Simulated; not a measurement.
## Run report: Rh, single-point calculation

The run: single-point calculation of Rh (P6₃/mmc, 4 atoms in the cell). Method and program: DFT r2SCAN, scalar-relativistic, plane waves, PAW, no spin polarisation.

The structure derives from a Materials Project entry. Figures and captions count atoms from 1; the log counts them from 0 in places.

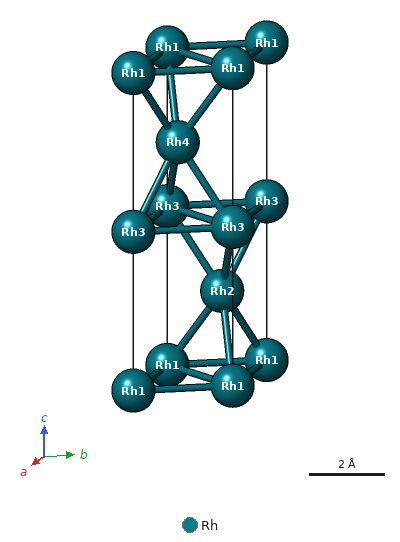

Fig. 1: The structure (ball-and-stick view of the cell of the calculation, seen slightly off an axis; atoms are numbered from 1 in the order of the input). An atom can appear more than once, as a periodic image.

The input:
```yaml
crystal:
  lattice:
    - [2.6917446234, 0.0, 0.0]
    - [-1.3458723117, 2.3311192244, 0.0]
    - [0.0, 0.0, 8.79807013]
  atoms:
    - { symbol: Rh, position: [0.0, 0.0, 0.0] }
    - { symbol: Rh, position: [0.33333333, 0.66666667, 0.25] }
    - { symbol: Rh, position: [0.0, 0.0, 0.5] }
    - { symbol: Rh, position: [0.66666667, 0.33333333, 0.75] }
basis:
  ecutwfc: 500
kpoints:
  mp_grid: { grid: [6, 6, 2] }
hamiltonian:
  xc: r2scan
scf:
  occupations: { method: gaussian, width: 0.1 }
output:
  forces: true
  stress: true
  eigenvalues: true
```

Machine: 2 threads of Oxide Virtual Turin-like (Zen 5), 32 GiB of memory available, shared host.

Launch command:
```bash
dft run input.yaml --threads 2 --pin off --max-ram 5120MiB --backend cpu --events-out ev --progress --plain --runs-dir out
```

The program's output:
```
Engine: dft, x86_64-unknown-linux-gnu
Pseudopotentials: kind: paw
Pseudopotential: Rh, paw, valence charge 17, recommended cutoff 500 eV (meta_gga), Rh.paw
Functional definition: r2SCAN
  parameter k0 = 0.174
  parameter k1 = 0.065
  parameter a1 = 4.9479
  exchange = r2scan_x(k0 = k0, k1 = k1, a1 = a1)
  correlation = r2scan_c
Crystal: 4 atoms, lattice volume = 55.206 Å³
Basis set: ecut = 500 eV, 1389 PW (Γ), exchange–correlation on 80×80×288 points (64 copies of the dense FFT grid, shifted against one another)
Bands: 41, of which v1, the nominal top of the filled ones, is band 34 counted from 1 (33 counted from 0)
Symmetry: 24 space group operations
Space group: P63/mmc (ITA 194), of the structure as read, at distance tolerance 3.8e-5 Å
k-points: 14 of 72
Non-local potential: Rh, projectors of the file, l = 0: 3, l = 1: 2, l = 2: 2, l = 3: 1
PAW form: soft (Blöchl's): semilocal exchange-correlation on the pseudo side does not see the compensation charge
PAW frozen core: Rh, regenerated for the run's functional (the file was generated under x = pbe(κ = 0.804, μ = 0.2195149727645171), c = pbe(β = 0.06672455060314922))
PAW one-centre angular grid: Rh, 590 points (default); XC on 160 Gauss nodes
Initial density: superposition of atomic densities (neutral atoms: chi_scale 0, normalization atom), corrected by the library's trained network
Initial wavefunctions: pseudopotential atomic-orbital guess
Functional: x = r2scan, c = r2scan; τ floored in thin density (d = 2e-4 eV/Å³)
SCF iter   1: F=—  HF=-25660.843867 eV  |F-HF|=—  |Δ(HF+E_count)|=         —  Δρ=1.49e-2  dr2=3.73e-2  dr2_τ=3.29e-2  ethr=1.77e-3  ⟨swp⟩=5.9  Hψ=2015  notcnv=0  defer=2
preconditioner: auto → Kerker (q_TF=auto, 2.825 Å⁻¹)  [metal: Δε(μ)=0.082 eV  Ē_g=6.758 eV  σ=0.100 eV  W_gap=0.39  n_scr=24 (ndim 8)  ℏωp=30.0 eV  f_vac=0.000  D(μ)=7.08/eV (n_scr^D=96)]
SCF iter   2: F=—  HF=-25660.882410 eV  |F-HF|=—  |Δ(HF+E_count)|=   3.85e-2  Δρ=8.38e-3  dr2=1.38e-2  dr2_τ=1.30e-3  ethr=5.49e-5  ⟨swp⟩=2.0  Hψ=962  notcnv=0  defer=3
SCF iter   3: F=—  HF=-25660.884243 eV  |F-HF|=—  |Δ(HF+E_count)|=   1.83e-3  Δρ=4.70e-3  dr2=1.94e-2  dr2_τ=1.49e-3  ethr=2.03e-5  ⟨swp⟩=2.6  Hψ=805  notcnv=0  defer=3
SCF iter   4: F=—  HF=-25660.883545 eV  |F-HF|=—  |Δ(HF+E_count)|=   6.97e-4  Δρ=1.38e-3  dr2=7.04e-4  dr2_τ=8.68e-5  ethr=2.03e-5  ⟨swp⟩=1.1  Hψ=563  notcnv=0  defer=3
SCF iter   5: F=—  HF=-25660.883661 eV  |F-HF|=—  |Δ(HF+E_count)|=   1.16e-4  Δρ=3.54e-4  dr2=6.96e-5  dr2_τ=3.92e-6  ethr=1.04e-6  ⟨swp⟩=1.2  Hψ=582  notcnv=0  defer=3
SCF iter   6: F=—  HF=-25660.883683 eV  |F-HF|=—  |Δ(HF+E_count)|=   2.19e-5  Δρ=1.52e-4  dr2=9.98e-6  dr2_τ=3.32e-7  ethr=1.02e-7  ⟨swp⟩=2.4  Hψ=791  notcnv=0  defer=3
SCF iter   7: F=—  HF=-25660.883696 eV  |F-HF|=—  |Δ(HF+E_count)|=   1.27e-5  Δρ=4.76e-5  dr2=4.91e-7  dr2_τ=4.99e-8  ethr=1.47e-8  ⟨swp⟩=2.0  Hψ=816  notcnv=0  defer=3
SCF iter   8: F=-25660.883697 eV  HF=-25660.883697 eV  |F-HF|=1.47e-7  |Δ(HF+E_count)|=   7.47e-7  Δρ=1.63e-5  dr2=7.67e-8  dr2_τ=4.94e-9  ethr=1.47e-10  ⟨swp⟩=7.2  Hψ=2240  notcnv=0
SCF 1 converged in 8 iterations: F = -25660.883697 eV  dr2 = 7.67e-8
  greatest PAW one-centre occupation: 1.000 electrons in one spin orbital (limit 2), on the Rh atom at site 3 (counted from 0), in its partial waves of l = 0
SCF converged after 8 iterations
Free energy (F): -25660.883697 eV
Harris-Foulkes:  -25660.883697 eV  (|F-HF|=1.47e-7)
Internal energy: -25660.848866 eV  (E = F + TS)
E sigma→0 (E₀):  -25660.866282 eV
Entropy (-TS):   -0.034830 eV (-8.708 meV/atom)
Fermi energy:    22.051225 eV
--- Per-component energies (eV) ---
  E_band       = -416.129220
  E_kinetic    = 2292.041657
  E_local      = -6275.437158  (includes V_loc(G=0)·N_el)
  E_nonlocal   = 1421.466429
  E_hartree    = 2207.855283
  E_xc         = -866.986157
  E_vxc        = -1256.176034  (∫ρ·V_xc dr)
  E_paw        = -14416.748954  (= ΣΔE_a)
  E_vpaw       = -1098.735774  (= ΣTr[D̂ρ^β])
  E_aug_tail   = 0.002694  (compensation charges beyond the density's cutoff)
  E_vtau       = 85.004058  (kinetic-family band-sum trace: ∫τ·v_τ [+ j·A + Jᵃ·Aᵃ] dr)
  E_ewald      = -10021.562823
  E_core_change = -1.479838  (= ΣΔE_core)
  E_smearing   = -0.034830  (= −TS)
  E_closure    = 0.000000  (closes the sum)
  Σ components = -25660.883697   (vs F -25660.883697, Δ=0.00e0)
--- Forces (eV/Å), atoms counted from 1 ---
  atom   1  Rh    -0.00000000    -0.00000000     0.00000000
  atom   2  Rh     0.00000000     0.00000000    -0.00000000
  atom   3  Rh    -0.00000000    -0.00000000     0.00000000
  atom   4  Rh     0.00000000    -0.00000000     0.00000000
  max |Σ_I F_I| component: 4.63e-18 eV/Å
--- Stress (GPa, compression-positive) ---
        1.142401      -0.000000      -0.000000
        0.000000       1.142401      -0.000000
       -0.000000      -0.000000      -4.334175
  P = ⅓ Tr σ = -0.6831 GPa (-6.831 kbar)
--- Band table (eV; the first three rows and the last of 14) ---
  k-point 0: bands = ["-59.0397", "-58.9985", "-58.9518", "-58.9102", "-26.4801", "-26.1206", "-26.0879", "-25.7704", "-25.7704", "-25.7380", "-25.7380", "-25.7156", "-25.6855", "-25.6855", "-25.6526", "-25.6526", "13.9702", "15.7895", "15.7992", "15.8265", "18.8067", "18.8546", "18.8592", "18.8592", "18.9004", "18.9335", "18.9335", "19.3002", "19.3002", "19.4469", "19.4469", "20.5925", "20.5925", "21.1930", "21.1930", "21.7371", "21.7371", "22.5302", "22.5302", "22.9746", "31.1070"]
  k-point 1: bands = ["-59.0237", "-59.0237", "-58.9264", "-58.9264", "-26.3715", "-26.3715", "-25.8306", "-25.8306", "-25.7573", "-25.7573", "-25.7573", "-25.7573", "-25.6660", "-25.6660", "-25.6660", "-25.6660", "14.5961", "14.5961", "15.9427", "15.9427", "18.6782", "18.6782", "19.0127", "19.0127", "19.0127", "19.0127", "19.1989", "19.1989", "19.1989", "19.1989", "20.9096", "20.9096", "20.9096", "20.9096", "21.0492", "21.0492", "22.1725", "22.1725", "22.1725", "22.1725", "33.7355"]
  k-point 2: bands = ["-59.0130", "-58.9784", "-58.9317", "-58.8967", "-26.4159", "-26.1362", "-26.1171", "-25.9131", "-25.8472", "-25.8155", "-25.7995", "-25.7970", "-25.7735", "-25.7390", "-25.7210", "-25.6784", "14.9295", "16.4137", "16.6125", "16.6280", "17.8123", "18.0928", "18.4286", "18.4445", "18.7224", "19.3805", "19.3882", "19.4991", "19.6344", "19.8150", "20.0210", "20.1184", "20.1575", "20.3032", "21.3535", "21.6690", "22.2090", "22.3285", "22.6349", "26.5638", "30.9853"]
  k-point 13: bands = ["-58.9076", "-58.9076", "-58.8609", "-58.8609", "-26.2553", "-26.2553", "-26.2439", "-26.2439", "-26.1193", "-26.1193", "-26.0959", "-26.0959", "-25.8983", "-25.8983", "-25.8917", "-25.8917", "16.7628", "16.7628", "17.3594", "17.3594", "17.7517", "17.7517", "17.9513", "17.9513", "18.8465", "18.8465", "18.8826", "18.8826", "20.2827", "20.2827", "20.9817", "20.9817", "22.2352", "22.2352", "22.4925", "22.4925", "29.3609", "29.3609", "29.5756", "29.5756", "30.3167"]
```

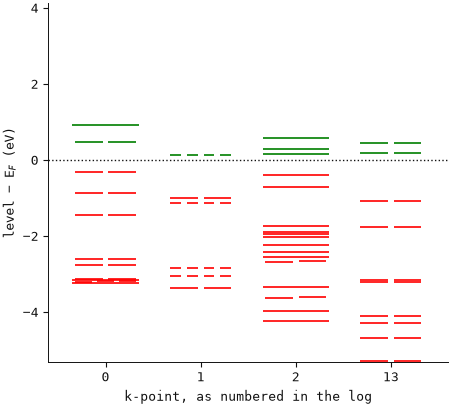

Fig. 2: Kohn–Sham levels near the Fermi level (dotted) at the few k-points that the log prints; levels within 0.02 eV of each other stand side by side. The system is metallic on the full mesh.

Key numbers:

- outcome: converged
- space group (tolerance 0.01 Å): P6₃/mmc (194)
- electrons treated: 68
- free energy: −25660.8837 eV
- Fermi energy: 22.051 eV
- gap on the k-point mesh: none (metallic)
- pressure: −0.68 GPa
- largest force (length of the vector): under 0.001 eV/Å
- wall time: 2.3 s (CPU time 4 s)
- peak memory: 0.48 GiB
